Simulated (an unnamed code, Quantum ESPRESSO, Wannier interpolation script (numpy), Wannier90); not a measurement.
# Pt: intrinsic spin Hall effect, part 2 of 2

Aim: the intrinsic spin Hall conductivity of Pt and its change with filling.

Quantum ESPRESSO and Wannier90; PBE, plane waves, spinors with spin–orbit coupling; Wannier interpolation.

So far. Step 2 (Self-consistent run): The run, held to time reversal, converged; its Fermi energy lies at 23.63 eV on this program's zero.

## Step 7: Check of the interpolation

Level of this step: PBE plane-wave DFT on spinors with spin-orbit coupling, PseudoDojo norm-conserving fully relativistic potentials; Wannier interpolation (Wannier90).

Before any sum the model is held against the path.

Input file w.win:

```
(the same file with)
geninterp = true
```

Started as:

```bash
$ OMP_NUM_THREADS=1 postw90.x w > geninterp.out
```

Output:

```text
[excerpt: banners, tables of k-points and intermediate centres left out]
                                    SYSTEM
                                    ------
                              Lattice Vectors (Ang)
                    a_1     0.000000   1.960900   1.960900
                    a_2     1.960900   0.000000   1.960900
                    a_3     1.960900   1.960900   0.000000
                   Unit Cell Volume:      15.07983  (Ang^3)
                        Reciprocal-Space Vectors (Ang^-1)
                    b_1    -1.602118   1.602118   1.602118
                    b_2     1.602118  -1.602118   1.602118
                    b_3     1.602118   1.602118  -1.602118
 *----------------------------------------------------------------------------*
 |   Site       Fractional Coordinate          Cartesian Coordinate (Ang)     |
 +----------------------------------------------------------------------------+
 | pt   1   0.00000   0.00000   0.00000   |    0.00000   0.00000   0.00000    |
 *----------------------------------------------------------------------------*
 *-------------------------------- POSTW90 -----------------------------------*
 |  Number of Wannier Functions               :                18             |
 |  Number of electrons per state             :                 1             |
 |  Scissor shift applied to conduction bands :             0.000             |
 |  Number of valence bands                   :       not defined             |
 |  Fermi energy (eV)                         :             0.000             |
 |  Output verbosity (1=low, 5=high)          :                 1             |
 |  Timing Level (1=low, 5=high)              :                 1             |
 |  Optimisation (0=memory, 3=speed)          :                 3             |
[... cut ...]
 |  Global interpolation k-points defined     :                 F             |
 *----------------------------------------------------------------------------*
 *----------------------------------------------------------------------------*
 *------------------------Generic Band Interpolation--------------------------*
 |  Compute Properties at given k-points      :                 T             |
 |  Calculate band gradients                  :                 F             |
 |  Write data into a single file             :                 T             |
 *----------------------------------------------------------------------------*
 *---------------------------------- K-MESH ----------------------------------*
 +----------------------------------------------------------------------------+
 |                    Distance to Nearest-Neighbour Shells                    |
 |                    ------------------------------------                    |
 |          Shell             Distance (Ang^-1)          Multiplicity         |
 |          -----             -----------------          ------------         |
 +----------------------------------------------------------------------------+
 | The b-vectors are chosen automatically                                     |
 | The following shells are used:                       1                     |
 +----------------------------------------------------------------------------+
 |                        Shell   # Nearest-Neighbours                        |
 |                        -----   --------------------                        |
 |                          1               8                                 |
 +----------------------------------------------------------------------------+
 | Completeness relation is fully satisfied [Eq. (B1), PRB 56, 12847 (1997)]  |
 +----------------------------------------------------------------------------+
 |                  b_k Vectors (Ang^-1) and Weights (Ang^2)                  |
 |                  ----------------------------------------                  |
 |            No.         b_k(x)      b_k(y)      b_k(z)        w_b           |
 |            ---        --------------------------------     --------        |
 +----------------------------------------------------------------------------+
 |                           b_k Directions (Ang^-1)                          |
 |                           -----------------------                          |
 |            No.           x           y           z                         |
 |            ---        --------------------------------                     |
 +----------------------------------------------------------------------------+
 Reading restart information from file w.chk :
 written on   at 19:37:48 ... done
 *---------------------------------------------------------------------------*
 |                      Generic Band Interpolation routines                  |
 *---------------------------------------------------------------------------*
 |                                All done.                                  |
 *---------------------------------------------------------------------------*
 All done: postw90 exiting
```

Hardware: 1 MPI rank of Arm Neoverse V1, shared host.

Wannier model against the run's bands. Electronic bands along the path, in eV, zero at the Fermi level; # counts the bands kept:

```csv
point,#5,#6,#7,#8,#9,#10,#11,#12
Γ,-4.28,-4.28,-3.30,-3.30,-1.47,-1.47,-1.47,-1.47
X,-0.20,-0.20,0.12,0.12,1.09,1.09,1.50,1.50
U,-3.02,-3.02,-1.36,-1.36,-0.05,-0.05,5.74,5.74
K,-3.02,-3.02,-1.36,-1.36,-0.05,-0.05,5.74,5.74
Γ,-4.28,-4.28,-3.30,-3.30,-1.47,-1.47,-1.47,-1.47
L,-3.44,-3.44,-0.65,-0.65,-0.26,-0.26,0.39,0.39
```

The same for DFT:

```csv
point,#5,#6,#7,#8,#9,#10,#11,#12
Γ,-4.28,-4.28,-3.30,-3.30,-1.47,-1.47,-1.47,-1.47
X,-0.20,-0.20,0.12,0.12,1.09,1.09,1.50,1.50
U,-3.01,-3.01,-1.35,-1.35,-0.05,-0.05,5.62,5.62
K,-3.01,-3.01,-1.35,-1.35,-0.05,-0.05,5.62,5.62
Γ,-4.28,-4.28,-3.30,-3.30,-1.47,-1.47,-1.47,-1.47
L,-3.44,-3.44,-0.65,-0.65,-0.26,-0.26,0.39,0.39
```

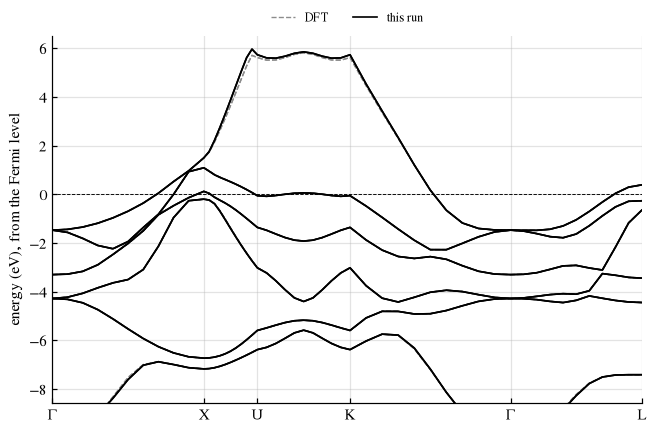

Electronic bands along the path; dashed: DFT.

Numbers from this step:

| Item | Value |
| --- | --- |
| miss along the path near the Fermi energy, r.m.s. | 0.0055 eV |
| miss along the path near the Fermi energy, largest | 0.0243 eV |

## Step 8: Berry-phase sums

Now the model is summed over the zone. Several meshes show the convergence; the finer ones use the symmetry of the state to skip equivalent points.

A script takes Wannier90's subspace and gauge as they are, with no iterations of its own, and reads the exact spin matrices. Pairs of states closer than 0.02 eV are damped in the spin and orbital sums (the key broadening serves the optics alone). Meshes are rounded to multiples of the Wannier mesh, and the results are averaged over the point group, which imposes its zeros and equalities. The key l_leaves_out drops the listed p shells from the orbital operator. 

Input file berry.in:

```
seed = w
model = wannier90
reduce_mesh = true
fermi_energy = 23.63120
temperature = 100
threads = 2
electrons = 10
meshes = 42 42 42  90 90 90  138 138 138
outer_window = 13.17 64.78
frozen_window = 13.17 26.63
l_leaves_out = 2  # p shells of the metals
broadening = 0.1
```

Started as:

```bash
$ python berry.py berry.in
```

Output:

```text
Wannier interpolation of Berry-phase quantities

 bands 38, functions 18, k-points 216 (6 6 6), neighbours 8
 states in the outer window: 32 to 36; frozen: 10 to 12
 subspace: Omega_I = 14.1003 A^2 [...]; least singular value of the projections 1.25e-01; [...]; share on the trial orbitals 0.9937
 total spread 24.2620 A^2
   n      centre (A)                     spread (A^2)
   1    0.0000    0.0000    0.0000     1.8527
   2    0.0000    0.0000    0.0000     1.8527
   3    0.0000    0.0000    0.0000     2.0563
   4    0.0000    0.0000    0.0000     2.0563
   5    0.0000    0.0000    0.0000     2.0564
   6    0.0000    0.0000    0.0000     2.0564
[...]
sums are averaged over 96 operations of the point group (48 with time reversal)
 Fermi level of the model for 10 electrons at 100 K: 23.6679 eV (+37 meV from the typed one)
 model ready after 6 s

 anomalous Hall conductivity at the Fermi level (S/cm)
   mesh            T = 0: yz          zx          xy    |  T: yz          zx          xy       seconds   points summed
   42   42   42          0.0         0.0         0.0  |         0.0         0.0         0.0      20.5     74088
   90   90   90          0.0         0.0         0.0  |         0.0         0.0         0.0       7.3     25920
  138  138  138          0.0         0.0         0.0  |         0.0         0.0         0.0      21.9     78624
 mesh 42 42 42: spin Hall z:xy x:yz y:zx    2182.9    2182.9    2182.9; orbital    1532.4    1532.4    1532.4; Nernst   0.000   0.000   0.000
 mesh 90 90 90: spin Hall z:xy x:yz y:zx    2180.2    2180.2    2180.2; orbital    1531.6    1531.6    1531.6; Nernst   0.000   0.000   0.000
 mesh 138 138 138: spin Hall z:xy x:yz y:zx    2181.7    2181.7    2181.7; orbital    1531.6    1531.6    1531.6; Nernst   0.000   0.000   0.000
 largest part removed by the averaging on the shifted mesh 42 42 42 (noise of model and mesh): ahc 0, shc 2, ohc 2

 at the Fermi level, T = 100 K: states below 9.999, density of states 1.775 /eV a cell
[...]
plasma energies xx yy zz (eV):    7.622    7.622    7.622
[...]
spin Hall conductivity ((hbar/e) S/cm); rows current, columns field
   x         0.0        0.0        0.0
             0.0        0.0     2181.7
             0.0    -2181.7        0.0
   y         0.0        0.0    -2181.7
             0.0        0.0        0.0
          2181.7        0.0        0.0
   z         0.0     2181.7        0.0
         -2181.7        0.0        0.0
             0.0        0.0        0.0
 orbital (atom-centred) Hall conductivity ((hbar/e) S/cm); rows current, columns field
   x         0.0        0.0        0.0
             0.0        0.0     1531.6
             0.0    -1531.6        0.0
   y         0.0        0.0    -1531.6
             0.0        0.0        0.0
          1531.6        0.0        0.0
   z         0.0     1531.6        0.0
         -1531.6        0.0        0.0
             0.0        0.0        0.0
[...]
done after 56 s
```

Wall time 56 s (2 threads); peak memory 0.26 GiB.

Counting electrons on the dense mesh moves the Fermi energy by +37 meV from the typed one; the mesh and smearing of the self-consistent run and the miss of the model all enter. All sums of the script use the moved value.

The model follows the run's bands within 1.5 eV of the Fermi energy to 5.5 meV r.m.s. and 24 meV at worst, inside the 50 and 400 meV that were set as limits.

On the meshes from coarse to fine the spin Hall component z:xy at 100 K reads 2183, 2180 and 2182 (hbar/e) S/cm. The last step changes it by under 1 %, so at the Fermi energy the sum has settled for this model.

T = 100 K, mesh [138, 138, 138]. The spin Hall conductivity, z:xy = x:yz = y:zx by shift of the Fermi energy, zero at the neutral filling:

```csv
shift of the Fermi energy (eV),"spin Hall conductivity, z:xy = x:yz = y:zx ((hbar/e) S/cm)"
-1.50,-450
-1.25,-55.3
-1.00,248
-0.75,519
-0.50,859
-0.25,1388
0.00,2182
0.25,2022
0.50,1616
0.75,1220
1.00,880
1.25,704
1.50,588
```

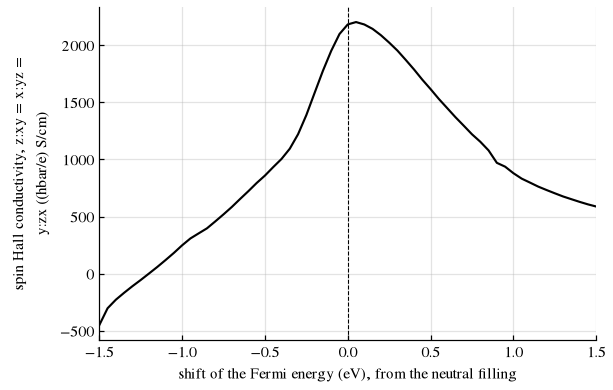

Spin Hall conductivity, z:xy = x:yz = y:zx against shift of the Fermi energy.

Lorentzian half width 0.1 eV; sound only where both levels lie in the frozen window. Table of interband conductivity, Re xx = Re yy = Re zz by photon energy:

```csv
photon energy (eV),"interband conductivity, Re xx = Re yy = Re zz (S/cm)"
0.0000,1003
0.2500,1309
0.5000,3656
0.7500,10978
1.0000,11163
1.2500,9301
1.5000,7904
1.7500,6849
2.0000,6083
2.2500,5388
2.5000,5068
2.7500,5008
3.0000,4747
3.2500,4515
3.5000,4431
3.7500,4315
4.0000,3971
4.2500,3640
4.5000,3475
4.7500,3291
5.0000,3111
5.2500,3092
5.5000,2914
5.7500,2817
6.0000,2945
```

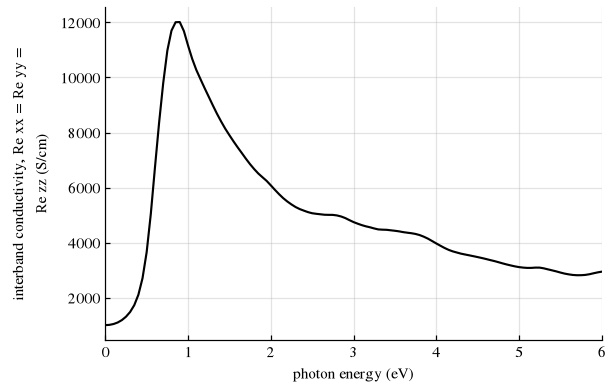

Interband conductivity, Re xx = Re yy = Re zz against photon energy.

## Step 9: Spin Hall conductivity by postw90

postw90 gives one component by its own formula, as a check of size and sign.

Input file w.win:

```
(the same file with)
berry = true
berry_task = shc
shc_method = qiao
berry_kmesh = 24 24 24
shc_alpha = 1
shc_beta = 2
shc_gamma = 3
kubo_adpt_smr = false
kubo_smr_fixed_en_width = 0.1
fermi_energy_min = 22.6312
fermi_energy_max = 24.6312
fermi_energy_step = 0.1
```

Started as:

```bash
$ OMP_NUM_THREADS=1 mpirun -n 2 postw90.x w > shc.out
```

Output:

```text
[excerpt: banners, tables of k-points and intermediate centres left out]
                                    SYSTEM
                                    ------
                              Lattice Vectors (Ang)
                    a_1     0.000000   1.960900   1.960900
                    a_2     1.960900   0.000000   1.960900
                    a_3     1.960900   1.960900   0.000000
                   Unit Cell Volume:      15.07983  (Ang^3)
                        Reciprocal-Space Vectors (Ang^-1)
                    b_1    -1.602118   1.602118   1.602118
                    b_2     1.602118  -1.602118   1.602118
                    b_3     1.602118   1.602118  -1.602118
 *----------------------------------------------------------------------------*
 |   Site       Fractional Coordinate          Cartesian Coordinate (Ang)     |
 +----------------------------------------------------------------------------+
 | pt   1   0.00000   0.00000   0.00000   |    0.00000   0.00000   0.00000    |
 *----------------------------------------------------------------------------*
 *-------------------------------- POSTW90 -----------------------------------*
 |  Number of Wannier Functions               :                18             |
 |  Number of electrons per state             :                 1             |
 |  Scissor shift applied to conduction bands :             0.000             |
 |  Number of valence bands                   :       not defined             |
 |  Fermi energy     :      21 steps from   22.631 to   24.631 eV             |
 |  Output verbosity (1=low, 5=high)          :                 1             |
 |  Timing Level (1=low, 5=high)              :                 1             |
 |  Optimisation (0=memory, 3=speed)          :                 3             |
[... cut ...]
 +----------------------------------------------------------------------------+
 | Completeness relation is fully satisfied [Eq. (B1), PRB 56, 12847 (1997)]  |
 +----------------------------------------------------------------------------+
 |                  b_k Vectors (Ang^-1) and Weights (Ang^2)                  |
 |                  ----------------------------------------                  |
 |            No.         b_k(x)      b_k(y)      b_k(z)        w_b           |
 |            ---        --------------------------------     --------        |
 +----------------------------------------------------------------------------+
 |                           b_k Directions (Ang^-1)                          |
 |                           -----------------------                          |
 |            No.           x           y           z                         |
 |            ---        --------------------------------                     |
 +----------------------------------------------------------------------------+
 Reading restart information from file w.chk :
 written on   at 19:37:48 ... done
 Reading overlaps from w.mmn in get_AA_R
 Reading spin matrices from w.spn in get_SS_R : Created
 Reading spin matrices from w.spn in get_SHC_R : Created
 Reading overlaps from w.mmn in get_SHC_R
 Properties calculated in module  b e r r y
   * Spin Hall Conductivity
     Qiao's SHC (Phys.Rev.B 98.214402)
     Fermi energy scan
 Calculation started
 Interpolation grid: 24 24 24
 Using fixed smearing
       fixed smearing width    0.100 eV
 Output data files related to Spin Hall conductivity:
   * w-shc-fermiscan.dat
 All done: postw90 exiting
```

T = 0 K, mesh [24, 24, 24]. Table of spin Hall conductivity, z:xy by shift of the Fermi energy, zero at the Fermi energy typed for the model:

```csv
shift of the Fermi energy (eV),"spin Hall conductivity, z:xy ((hbar/e) S/cm)"
-1.000,233
-0.900,336
-0.800,379
-0.700,481
-0.600,631
-0.500,855
-0.400,1034
-0.300,1063
-0.200,1306
-0.100,1667
0.000,2175
0.100,2144
0.200,1891
0.300,1844
0.400,1764
0.500,1648
0.600,1508
0.700,1121
0.800,1007
0.900,817
1.000,321
```

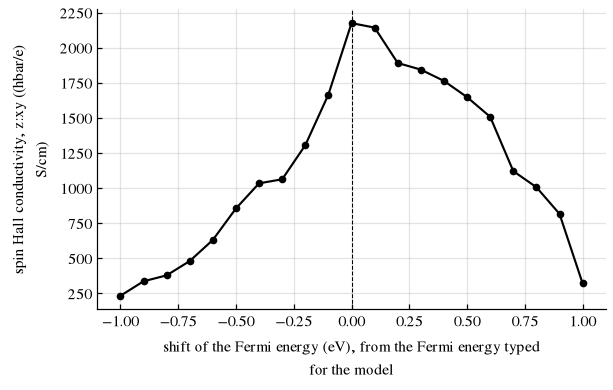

Spin Hall conductivity, z:xy, plotted against shift of the Fermi energy.

The scan is centred on the Fermi energy typed for the model. At zero temperature and on this coarse mesh it is a rough check: at zero shift it gives 2175, and the dense sum at 100 K gave 2182 for this component, at a Fermi energy moved by +37 meV. The two also damp close pairs of states differently (0.1 and 0.02 eV), which matters where spin–orbit splittings are that small.

## Step 10: A check by hand

The volume an atom is 15.08 Å³, and its cube root, d = 2.47 Å, serves as a length scale. One conductance quantum over that length gives (e²/h)/d = 3.874×10⁻⁵ S / 2.47×10⁻⁸ cm = 1568 S/cm. The computed 2182 (ħ/e) × S/cm is 1.39 of that. For a sample with a resistivity of 50 μΩ cm (σ = 2×10⁴ S/cm, a value assumed for the example) the spin Hall angle, θ = (2e/ħ) σ_s/σ, would be 2 × 2182/20000 = 22 %; authors who leave out the factor 2 quote half of that.

## Step 11: Results

* spin Hall conductivity z:xy (spin:current,field) at 100 K: 2182 (hbar/e) S/cm
* Wannier functions: 18, miss along the path 5.5 meV r.m.s. near the Fermi energy

What this shows: The spin Hall conductivity z:xy is 2182 (hbar/e) S/cm, of the size found in the strongest spin Hall conductors. Within ±1.0 eV this spin Hall component is largest in size, about 2202, with the Fermi energy shifted by 0.05 eV; away from zero shift the mesh wasn't checked. Along the transition series the intrinsic spin Hall conductivity tends to be negative up to about seven s and d electrons an atom and positive beyond, following the sign of L·S. This crystal has 10, and its sign follows the trend. Only the intrinsic part is computed; wherever there are carriers, scattering adds side-jump and skew parts of either sign.

[Logs and program files are shortened in this print: banners, set-up blocks, solver, clock and traceback lines can be left out without a mark of their own.]

[Logs are printed without paths, hosts, clocks, repeated set-up lines and the standing remarks that a program may print on its own settings, such as how far it seeks lower states.]

[Hosts, paths, dates, database ids (printed as entryN), source tags and the programs' standing remarks are cut or masked in the printed files.]

[Where a cell is said to come from a database of computed structures, the database is the Materials Project.]

[Lattice constants of own cells that a recipe calls measured were typed without a cited source.]

[This study's Quantum ESPRESSO runs used version 7.5.]
